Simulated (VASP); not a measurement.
# KMgF₃: infrared lines

KMgF₃, cubic, space group Pm3̄m (No. 221), a = 3.896 Å. The modes were computed with LDA in VASP (10 × 10 × 10 k-points), at the computed lattice constants. Each line is drawn with a width of 12 cm⁻¹, chosen for the plot; the lines are those of transverse modes, and the longitudinal ones of polar modes lie higher.

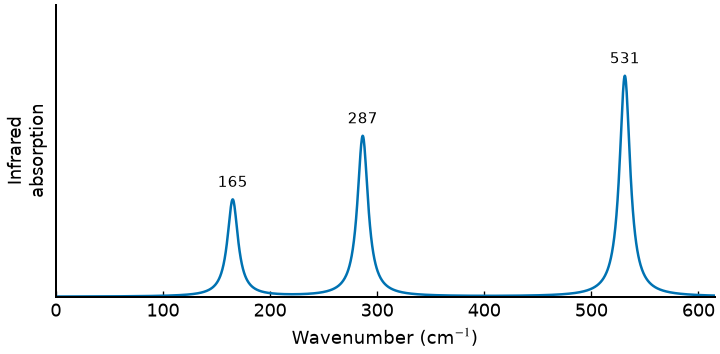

**At which wavenumber is the strongest infrared line?** 531.3 cm⁻¹.

**How many lines does the infrared spectrum show, counting those above 3 % of the strongest?** Three, although there are 12 optical modes at the zone centre.

The run (VASP, DFPT phonons and dielectric response, LDA, KMgF3, 5 atoms, k-mesh 10×10×10, cutoff 560 eV) took 2.9 min on 8 MPI ranks of Intel Xeon 6975P-C (Granite Rapids), shared host.
